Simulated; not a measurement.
Geometry relaxation of HBr

- system: HBr
- method: RKS PBE0-D4/def2-TZVP

Figures and captions count atoms from 1; the log counts them from 0 in places.

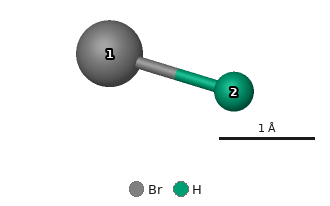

The starting structure (ball-and-stick view, seen at a tilt; atoms are numbered from 1 in the order of the input). Bond lengths as drawn: Br–H 1.48 Å.

The input:
```yaml
crystal:
  periodic: [false, false, false]
  atoms:
    - {symbol: Br, position_ang: [3.088065, 0.050877, 0.034474]}
    - {symbol: H, position_ang: [1.713097, 0.593133, 0.178147]}
basis:
  gaussian: {orbitals: def2-TZVP}
hamiltonian: {xc: pbe0, dispersion: d4}
relax: {f_tol: 0.005, max_steps: 200}
```

Machine: 4 threads of Arm Neoverse V1, 23 GiB of memory available, shared host.

Launched with:
```bash
dft run in.yaml --threads 4 --pin off --events-out ev --progress --plain --max-ram 9574MiB
```

The program's output:
```
Functional definition: PBE0
  name "PBE0"
  cite "Adamo & Barone, J. Chem. Phys. 110, 6158 (1999) doi:10.1063/1.478522"
  cite "Perdew, Burke & Ernzerhof, Phys. Rev. Lett. 77, 3865 (1996) doi:10.1103/PhysRevLett.77.3865"
  parent pbe
  parameter a = 0.25
  parameter kappa = 0.804
  parameter beta = 0.06672455060314922
  exchange = (1 - a)*pbe_x(kappa = kappa, mu = beta*pi^2/3) + a*exact_x
  correlation = pbe_c(beta = beta)
457 factors; their error is unknown
mean field evaluation 1: about -70053.9705 eV, gradient 6.6e0 eV
mean field evaluation 2: about -70054.0315 eV, gradient 4.1e0 eV
mean field evaluation 4: about -70054.0834 eV, gradient 6.4e-2 eV
mean field evaluation 8: about -70054.5241 eV, gradient 1.1e-2 eV
mean field -70054.52411712 eV, -2574.4562766421 hartree, gradient 2.2e-5 eV, S^2 0.000000; 0 other end points of the search recorded, 0 dependent functions left out
the calculation of the forces begins
reference -70054.52413442 eV, -2574.4562772781 hartree; 18, 18 occupied and 36, 36 virtual orbitals, 457 factors
relax step   1: F+E_penalty+E_count = -70054.52965745 eV  Δ(F+E_penalty+E_count) = +0.000e0 eV  max|allowed force component| = 1.325e0 eV/Å  Δτ_max = 0.0000 Å  (23 SCF iters, accepted)
these checks for a lower state are left out or cut short: starts, cluster_reference, orbital_swaps, neighbouring_geometries, increment
457 factors; their error is unknown
mean field evaluation 16: about -70054.1317 eV, gradient 1.1e-2 eV
mean field -70054.57231822 eV, -2574.4580479998 hartree, gradient 9.4e-6 eV, S^2 0.000000; 0 other end points of the search recorded, 0 dependent functions left out
the calculation of the forces begins
reference -70054.57233550 eV, -2574.4580486350 hartree; 18, 18 occupied and 36, 36 virtual orbitals, 457 factors
relax step   2: F+E_penalty+E_count = -70054.57783952 eV  Δ(F+E_penalty+E_count) = -4.818e-2 eV  max|allowed force component| = 1.422e-1 eV/Å  Δτ_max = 0.0292 Å  (29 SCF iters, accepted)
these checks for a lower state are left out or cut short: starts, cluster_reference, orbital_swaps, neighbouring_geometries, increment
457 factors; their error is unknown
mean field -70054.57278119 eV, -2574.4580650138 hartree, gradient 9.1e-6 eV, S^2 0.000000; 0 other end points of the search recorded, 0 dependent functions left out
the calculation of the forces begins
reference -70054.57279847 eV, -2574.4580656487 hartree; 18, 18 occupied and 36, 36 virtual orbitals, 457 factors
relax step   3: F+E_penalty+E_count = -70054.57830042 eV  Δ(F+E_penalty+E_count) = -4.609e-4 eV  max|allowed force component| = 6.894e-3 eV/Å  Δτ_max = 0.0031 Å  (29 SCF iters, accepted)
these checks for a lower state are left out or cut short: starts, cluster_reference, orbital_swaps, neighbouring_geometries, increment
457 factors; their error is unknown
mean field evaluation 32: about -70054.1322 eV, gradient 1.2e-4 eV
mean field -70054.57278216 eV, -2574.4580650494 hartree, gradient 9.1e-6 eV, S^2 0.000000; 0 other end points of the search recorded, 0 dependent functions left out
the calculation of the forces begins
reference -70054.57279943 eV, -2574.4580656843 hartree; 18, 18 occupied and 36, 36 virtual orbitals, 457 factors
relax step   4: F+E_penalty+E_count = -70054.57830148 eV  Δ(F+E_penalty+E_count) = -1.063e-6 eV  max|allowed force component| = 1.855e-5 eV/Å  Δτ_max = 0.0001 Å  (29 SCF iters, accepted)
```

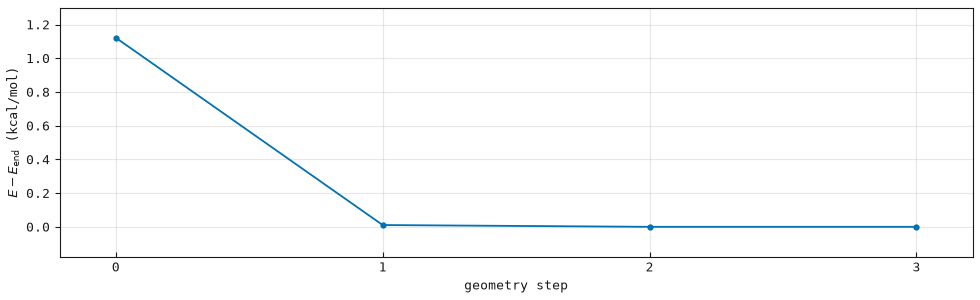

Progress of the relaxation, step by step (the first geometry is step 0 here and step 1 in the log).

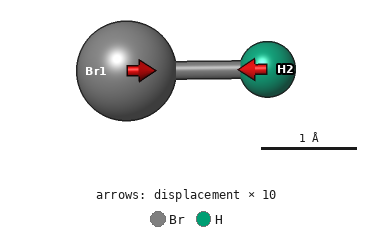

The starting structure with the displacements as red arrows, magnified 10 times (ball-and-stick view, seen at a tilt). The two geometries are laid on each other by the best rigid fit. The largest moves after the best rigid fit, 0.032 Å, are those of Br1 and H2. By element the largest moves are H 0.032 Å, Br 0.032 Å. Among the contacts that change: Br1–H2 1.485 → 1.421 Å. The energy falls by 1.12 kcal/mol in 3 geometry steps. The largest force component goes from 1.3 to under 0.0001 eV/Å. (Atoms are counted from 1 in the order of the input.)

```
457 factors; their error is unknown
mean field -70054.57278216 eV, -2574.4580650494 hartree, gradient 9.1e-6 eV, S^2 0.000000; 1 other end points of the search recorded, 0 dependent functions left out
the calculation of the forces begins
reference -70054.57279943 eV, -2574.4580656843 hartree; 18, 18 occupied and 36, 36 virtual orbitals, 457 factors
Total energy: -70054.57831875 eV, -2574.4582685156 hartree
Atom 0 at     3.058228     0.062644     0.037592 Å, force    -0.000019     0.000007     0.000002 eV/Å
Atom 1 at     1.742934     0.581366     0.175029 Å, force     0.000019    -0.000007    -0.000002 eV/Å
Dipole moment:    -0.183643     0.072425     0.019189 e Å
```

Trajectory as extended XYZ (Å, eV, eV/Å), 4 frames, from step=1 to step=4:
```
2
Properties=species:S:1:pos:R:3:forces:R:3 step=1 energy=-70054.52966
Br    3.0881    0.0509    0.0345   -1.3248   0.5225   0.1384
H     1.7131    0.5931    0.1781    1.3248  -0.5225  -0.1384
2
Properties=species:S:1:pos:R:3:forces:R:3 step=2 energy=-70054.57784
Br    3.0610    0.0616    0.0373   -0.1422   0.0561   0.0149
H     1.7402    0.5825    0.1753    0.1422  -0.0561  -0.0149
2
Properties=species:S:1:pos:R:3:forces:R:3 step=3 energy=-70054.57830
Br    3.0581    0.0627    0.0376    0.0069  -0.0027  -0.0007
H     1.7431    0.5813    0.1750   -0.0069   0.0027   0.0007
2
Properties=species:S:1:pos:R:3:forces:R:3 step=4 energy=-70054.57830
Br    3.0582    0.0626    0.0376    0.0000   0.0000   0.0000
H     1.7429    0.5814    0.1750    0.0000   0.0000   0.0000
```

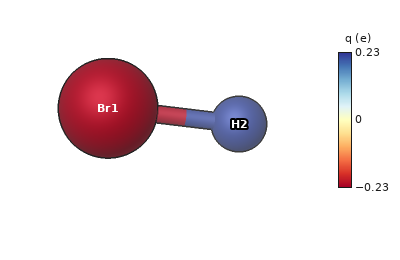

Mulliken charges, as the colour of each atom (ball-and-stick view, seen at a tilt; atoms are numbered from 1 in the order of the input; Mulliken charges depend strongly on the basis). By element: Br −0.22 and H +0.22 e.

Key numbers:

- outcome: converged
- total energy: −70054.5783 eV
- mean-field energy: −70054.5728 eV
- dispersion energy: −0.0055 eV
- SCF solution under orbital rotations: stable
- largest force (length of the vector) at the end: under 0.001 eV/Å
- dipole moment: 0.95 D
- wall time: 1.2 s (CPU time 3.7 s)
- peak memory: 0.43 GiB
